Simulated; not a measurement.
# Charge state +1 of Cs_Ca in CaO (Fm-3m), part 2 of 2

Aim: the structure, spin and electronic states of Cs_Ca in CaO (Fm-3m) with charge +1. The model is a cell of 54 host atoms with 1 Ca taken out and 1 Cs put in.

Plane-wave PAW DFT, r2SCAN; relaxation and single points of a defect supercell at fixed charge in a uniform background.

So far: The starting structure; Relaxation, r2SCAN.

## (2) Relaxation, r2SCAN (continued)

Level of this step: plane-wave PAW DFT, r2SCAN; relaxation of all atoms of a defect supercell at fixed charge in a uniform background; PAW set soft_1.

The steps of the relaxation:

```csv
step,energy less that of the first step (eV),largest force component (eV/Å)
1,0.0000,2.2014
2,-1.5881,0.7557
3,-1.7975,0.3020
4,-1.8244,0.0572
5,-1.8211,0.0944
6,-1.8273,0.0175
```

Relaxation step 5 was tried and not accepted.

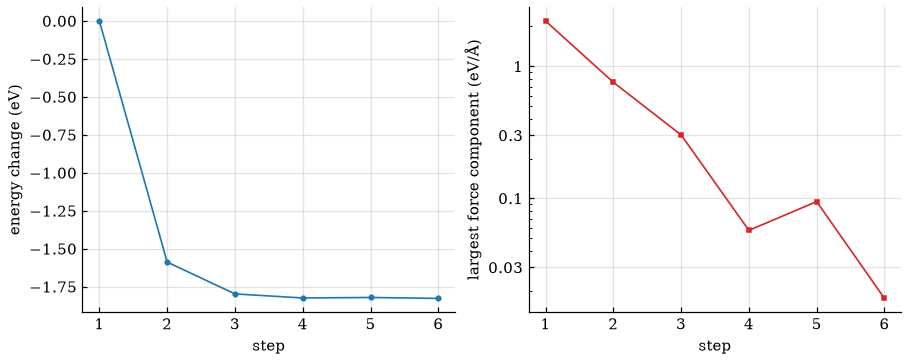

Energy and largest force along the relaxation.

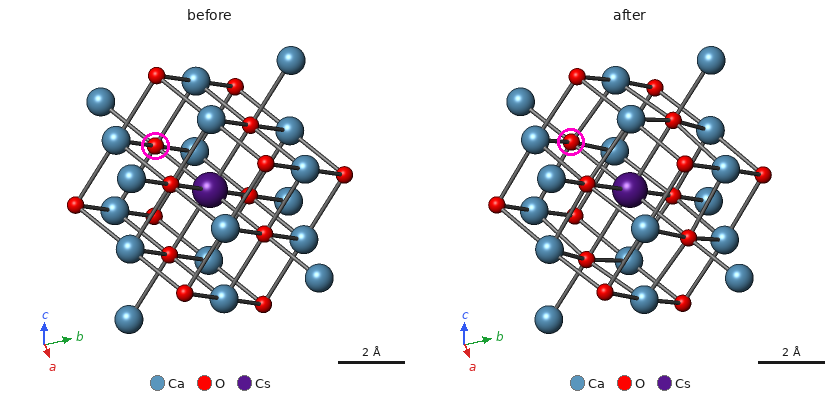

Before and after: the atoms that start within 5 Å of the centre. O28, which moves most, is ringed if it is among them.

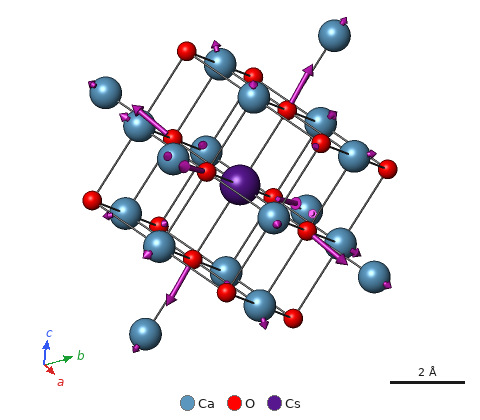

Displacements in the relaxation from the typed sites near the centre, exaggerated, the mean shift taken out; the longest in the cell stands for 0.20 Å.

The atoms that moved most (Å, from the sites as typed, ahead of the random displacement, the mean shift of all atoms taken out):

```csv
atom,dx,dy,dz,length
O28,0.020,0.021,-0.196,0.199
O50,-0.020,-0.022,0.195,0.197
O32,0.018,-0.195,0.021,0.197
O46,-0.019,0.194,-0.021,0.197
O44,-0.188,0.020,0.018,0.190
O34,0.185,-0.020,-0.021,0.188
Ca37,0.000,-0.037,0.037,0.052
Ca9,-0.035,0.039,-0.001,0.052
```

The largest force component ends at 0.0175 eV/Å, within the tolerance of 0.02 eV/Å. The energy fell by 1.83 eV, counted from the randomly displaced start.

Neighbours of Cs51 at the end:

```csv
atom,distance (Å)
O44,2.584
O34,2.585
O32,2.592
O46,2.593
O50,2.593
O28,2.594
Ca33,3.431
Ca49,3.431
Ca15,3.433
Ca45,3.433
Ca39,3.433
Ca53,3.434
Ca13,3.442
Ca47,3.442
Ca9,3.442
Ca37,3.443
```

## (3) Levels and charges at this geometry

The relaxed structure is kept and the sampling changed to a 2×2×2 shifted mesh. This run also reports how far each state near the gap is spread, and the spin density at the nuclei.

The sampling is now a 2×2×2 shifted mesh.

File qp1_M2.point/input.yaml:

```yaml
crystal:
  checkpoint: "../qp1_M2.relax.run"
  host: checkpoint
total_charge: 1
basis:
  ecutwfc: 500
  xc_grid: 2
hamiltonian:
  xc: r2scan
  pseudopotentials: { kind: paw, paw: { folder: soft_1 } }
kpoints:
  mp_grid: { grid: [2, 2, 2], shift: [0.5, 0.5, 0.5] }
magnetization:
  spin_polarized: true
  initial_magnetization: 2
  spin_locking: { lock_magnetization: hard }
scf:
  occupations: { method: fermi_dirac, width: 0.01 }
  max_iter: 100
output:
  forces: true
  eigenvalues: true
  charged_corrections:
    epsilon: 3.85
    static_epsilon: 16.67
    defect_position: [0.666667, 0.666667, 0.333333]
  eigenstates: { localisation: true }
  populations: true
  efg: {}
checkpoint:
  read: "../qp1_M2.relax.run"
  write: "../qp1_M2.point.run"
  compress: false
  write_wavefunctions: false
  write_every: 100000
```

Launch:

```
dft run input.yaml --threads 4 --pin off --max-ram 15073MiB --backend cpu --events-out ev --progress --plain --runs-dir out
```

Numbers of over 12 decimals in the logs are rounded to 6 here.

What it wrote:

```text
[...]
crystal.checkpoint: the structure is that of <dir>, a `relax` run, at its step 6: its result, under r2scan at a charge of 1 e; 54 atoms read, 0 with a starting moment; crystal.structure_sha256 for this input is
Cs: output.efg is read without spin–orbit coupling, which moves field gradients at and beside such atoms by some per cent and up to a factor of two; PAW files take it under magnetization.noncollinear and magnetization.spin_orbit
[...]
Crystal: 54 atoms, lattice volume = 744.345 Å³
Basis set: ecut = 500 eV, 18883 PW (Γ), exchange–correlation on 150×150×150 points (8 copies of the dense FFT grid, shifted against one another)
Bands: 270, of which v1, the nominal top of the filled ones, is band 215 counted from 1 (214 counted from 0)
Symmetry: 1 space group operations
[...]
k-points: 4 of 8 (time reversal used)
[...]
Stability of the state it starts from, as read at its close in the collinear treatment: not read, because the mixer in use, unlike msr1, does not test its closes by its own steps (another_mixer); its run was given moments
Starting moments: Σ|m| = 2 μB on 54 of 54 sites; this step starts from the density that it was given
[...]
SCF iter  15: F=-68505.102661 eV  HF=-68505.102661 eV  |F-HF|=2.52e-9  |Δ(HF+E_count)|=   1.85e-9  Δρ=6.78e-7 (↑3.44e-7 ↓6.78e-7)  dr2=5.34e-9  dr2_τ=1.06e-10  dr2_m=6.70e-10  M=2.000 μB ∫|m|=2.312 μB  ethr=2.25e-11  ⟨swp⟩=3.0  Hψ=4238  notcnv=0
SCF 1 converged in 15 iterations: F = -68505.102661 eV  dr2 = 5.34e-9
[...]
this state was not tested for a lower state beside it, because the mixer in use, unlike msr1, does not test its closes by its own steps (another_mixer; see scf.mixing.algorithm and scf.lower_state_search)
SCF converged after 15 iterations
Magnetization: 2.0000 μB (216.0000 up, 214.0000 down)
Absolute magnetization: 2.3126 μB (∫|ρ↑−ρ↓|, with the PAW one-centre terms)
[...]
Per-site moments (μB) at R_I (Å): [(0.005283, 0.925295), (0.00834091, 0.974412), (-0.00012493, 0.988537), [... 51 left out ...]
Free energy (F): -68505.102661 eV
[...]
Internal energy: -68505.094098 eV  (E = F + TS)
E sigma→0 (E₀):  -68505.098379 eV
Entropy (-TS):   -0.008563 eV (-0.159 meV/atom)
Fermi energy:    7.979488 (↑ 9.775226, ↓ 7.979488) eV
[...]
--- Forces (eV/Å), atoms counted from 1 ---
  atom   1  Ca    -0.00485334    -0.00610900     0.00374479
  atom   2  O      0.00034789     0.00578226    -0.00072955
  [... 25 atoms left out ...]
  atom  28  O     -0.05390224    -0.06083245    -0.00246055
  [... 3 atoms left out ...]
  atom  32  O     -0.04697040    -0.00665341    -0.05910135
  atom  33  Ca    -0.00126542    -0.00620672    -0.00777282
  atom  34  O      0.01326445     0.05698664     0.06313131
  [... 4 atoms left out ...]
  atom  39  Ca     0.00514453     0.00189519     0.01154209
  [... 4 atoms left out ...]
  atom  44  O     -0.00362167    -0.05305296    -0.04988837
  [... 1 atom left out ...]
  atom  46  O      0.05311059     0.00677288     0.05982837
  [... 2 atoms left out ...]
  atom  49  Ca    -0.00688103    -0.00941936    -0.00134018
  atom  50  O      0.06025563     0.06333519     0.00909601
  atom  51  Cs     0.00086553     0.00134676    -0.00331727
  [... 3 atoms left out ...]
  max |Σ_I F_I| component: 2.14e-2 eV/Å
--- PAW observables at the nuclei: V_zz in 10²¹ V/m², potentials from the cell's mean, atoms counted from 1 ---
  [... 54 lines on atoms farther from the defect left out ...]
  atom  28  O  V_zz =    +4.707803   η = 0.0265   by run symmetry: allowed
            electrostatic potential = -624.667077 V   contact ρ = 2156.596353 e/Å³   contact ρ_s (e/Å³): all electrons +0.334115, valence +0.776524
  [... 6 lines on atoms farther from the defect left out ...]
  atom  32  O  V_zz =    +4.810124   η = 0.0253   by run symmetry: allowed
[...]
atom  33  Ca V_zz =    +1.554425   η = 0.1612   by run symmetry: allowed
[...]
atom  34  O  V_zz =    +5.561145   η = 0.0215   by run symmetry: allowed
[...]
atom  39  Ca V_zz =    +1.536350   η = 0.1837   by run symmetry: allowed
[...]
atom  44  O  V_zz =    +5.601437   η = 0.0223   by run symmetry: allowed
[...]
atom  46  O  V_zz =    +4.804436   η = 0.0253   by run symmetry: allowed
[...]
atom  49  Ca V_zz =    +1.541409   η = 0.1815   by run symmetry: allowed
[...]
atom  50  O  V_zz =    +4.693055   η = 0.0257   by run symmetry: allowed
[...]
atom  51  Cs V_zz =   -18.374434   η = 0.1328   by run symmetry: allowed
[...]
--- Charged-cell corrections in eV (Makov–Payne, q = +1.000 e, ε = 3.850 of the electrons, 16.670 with the ions) ---
[...]
E_corr1          = +0.595995  (monopole, q²α_M/2εL)
  F Makov-Payne    = n/a  (the rows are of the electrons' constant alone; dft place-levels tells what screens the charge)
[...]
--- Band table (eV; the first three rows and the last of 8) ---
[...]
[... further k-points left out ...]
--- Löwdin populations: 54 sites ---
  site symbol       q [e]    m [muB]
     0     Ca      8.3258     0.0004
     1      O      7.3599     0.0087
  [... 25 atoms left out ...]
    27      O      7.2244     0.2820
  [... 3 atoms left out ...]
    31      O      7.2227     0.2850
    32     Ca      8.3310    -0.0025
    33      O      7.2102     0.3069
  [... 4 atoms left out ...]
    38     Ca      8.3308    -0.0026
  [... 4 atoms left out ...]
    43      O      7.2091     0.3088
  [... 1 atom left out ...]
    45      O      7.2230     0.2846
  [... 2 atoms left out ...]
    48     Ca      8.3307    -0.0026
    49      O      7.2248     0.2813
    50     Cs      7.8564     0.2054
  [... 3 atoms left out ...]
  spilling = 0.017809 (of n_electrons = 430.000000)
```

Wall time 3.9 min (4 threads of Arm Neoverse V2, shared host); peak memory 5.4 GiB.

Under r2SCAN at a 2×2×2 shifted mesh the largest force component on this structure is 0.06 eV/Å.

States next to the filling edge at the first k-point, on the run's own zero (eigenstates.tsv). The participation number counts the atoms that a state is spread over, of 54; bands count from 0.

```csv
spin,band,energy (eV),occupation,participation,largest share on,share
down,208,7.248,1.00,21.0,O26,0.08
down,209,7.255,1.00,22.2,O30,0.07
down,210,7.393,1.00,26.9,O30,0.05
down,211,7.524,1.00,25.9,O8,0.05
down,212,7.527,1.00,25.7,O30,0.05
down,213,7.933,0.99,9.1,O28,0.13
down,214,8.012,0.04,6.7,O32,0.19
down,215,8.014,0.03,6.4,O44,0.25
down,216,12.256,0.00,45.0,Cs51,0.04
down,217,12.347,0.00,45.7,Cs51,0.04
down,218,12.348,0.00,45.7,Cs51,0.04
up,210,7.226,1.00,19.6,O26,0.09
up,211,7.229,1.00,18.9,O26,0.10
up,212,7.238,1.00,19.4,O30,0.08
up,213,7.365,1.00,24.3,O30,0.06
up,214,7.497,1.00,24.4,O8,0.06
up,215,7.500,1.00,24.1,O26,0.06
up,216,12.251,0.00,44.9,Cs51,0.04
up,217,12.341,0.00,45.4,Cs51,0.04
up,218,12.342,0.00,45.5,Cs51,0.04
up,219,12.781,0.00,44.6,Cs51,0.03
up,220,12.783,0.00,44.6,Cs51,0.03
```

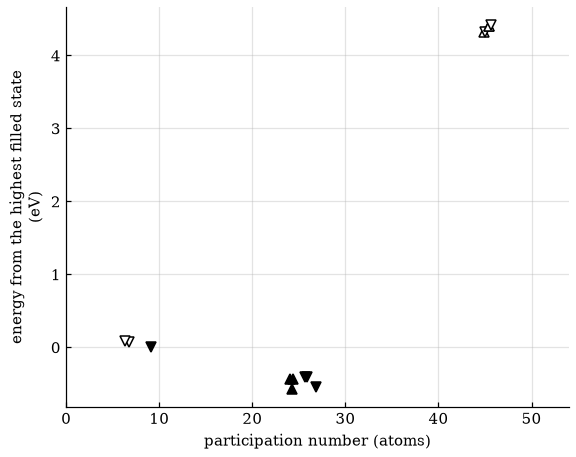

States next to the filling edge at the first k-point: energy against spread. Filled marks are occupied, open marks empty; triangles up and down are the spins.

Valence electrons by atom (Löwdin), nearest atoms first, with the excess over far atoms of the same element, which can also hold differences between inequivalent host sites (the log counts sites from 0):

```csv
atom,distance from the centre (Å),electrons,excess
Cs51,0.01,7.856,-
O34,2.58,7.210,-0.149
O32,2.59,7.223,-0.136
O44,2.59,7.209,-0.150
O28,2.59,7.224,-0.135
O50,2.60,7.225,-0.134
O46,2.60,7.223,-0.136
Ca33,3.43,8.331,0.000
```

The largest moments in the atoms' spheres: O44 0.29, O34 0.28, O32 0.26, O46 0.26, O28 0.26, O50 0.26 μB.

Contact couplings A = (2/3) μ0 ge μB gN μN ρs / (2S h), for each element's most abundant magnetic isotope:

```csv
atom,isotope,distance from the centre (Å),contact spin density (e/Å³),A (MHz)
O44,17O,2.59,0.378,-17.0
O34,17O,2.58,0.377,-16.9
O32,17O,2.59,0.339,-15.2
O46,17O,2.60,0.339,-15.2
O28,17O,2.59,0.334,-15.0
O50,17O,2.60,0.334,-15.0
Cs51,133Cs,0.01,-0.132,-5.8
O6,17O,7.19,0.0666,-3.0
Ca7,43Ca,4.84,0.0683,-1.5
Ca23,43Ca,4.83,0.0671,-1.5
```

From the caveats of place-levels on the r2SCAN run of this state at a 2×2×2 shifted mesh, each cut to its opening words:

- charge +1 (2 μB): it parts from the run at its places by a charge that spreads by about 1.8 Å along one vector (1.4 Å or more is wide), by its potential at epsilon 3.85, taken [...]
- charge +1 (2 μB): its alignment with the host at atomic sites is doubtful: the cell is too small to show whether the defect's potential has decayed: take a larger one
- charge +1 (2 μB): flagged: stability check not made

## (4) Results

| Item | Value |
| --- | --- |
| charge | +1 |
| total moment | 2.00 μB, locked in the input |
| energy gained in the first finished relaxation of this state as set up | 1.83 eV, from the randomly displaced start |
| largest displacement from the ideal sites | 0.20 Å |
| neighbours of Cs51 | O 2.58, O 2.58, O 2.59, O 2.59, O 2.59, O 2.59 Å |
| correction by place-levels, image charge and alignment (r2SCAN) | 0.34 eV |
| move of Cs51 off its site | 0.00 Å |
| states at the filling edge | filled in part |
| largest moment in an atom's sphere | 0.29 μB on O44; 5 others come within a tenth of that |

**Reading.** At charge +1 the cell relaxes by 1.83 eV from its start (a figure that depends in part on that start) in its first finished relaxation; after the last one (r2SCAN) atoms stand up to 0.20 Å from the ideal sites. place-levels (r2SCAN) holds charge +1 at 2 μB (lowest) and 0 μB (0.40 eV over the lowest), and puts (+1/0) at 0.23 eV above the valence top, with a gap of 4.20 eV. The energy fell by 1.827 eV from the randomly displaced start; against the sites as typed, O28 ends farthest off, by 0.20 Å, once the mean shift is taken out. Against a neutral run at the same places, place-levels reads the difference in charge as wide (1.83 Å where it is widest against the cell, wide from 1.44 Å); the carrier so read can be that of either run. Under r2SCAN at a 2×2×2 shifted mesh, some levels at the filling edge are filled in part, under a smearing of 0.01 eV. Limits: r2SCAN makes the gap too small and tends to spread out bound carriers; spin–orbit coupling, which can matter with heavy atoms, is left out.

[Logs are printed without paths, hosts, clocks, repeated set-up lines and the standing remarks that a program may print on its own settings, such as how far it seeks lower states.]

[Hosts, paths, dates, database ids (printed as entryN), source tags and the programs' standing remarks are cut or masked in the printed files.]

[A defect's name tells the site on which it was built; relaxed atoms can leave that site.]

[For some hosts the program warned that the k-mesh of the response run may be too coarse for force constants and the static dielectric constant; such warnings are not shown here.]
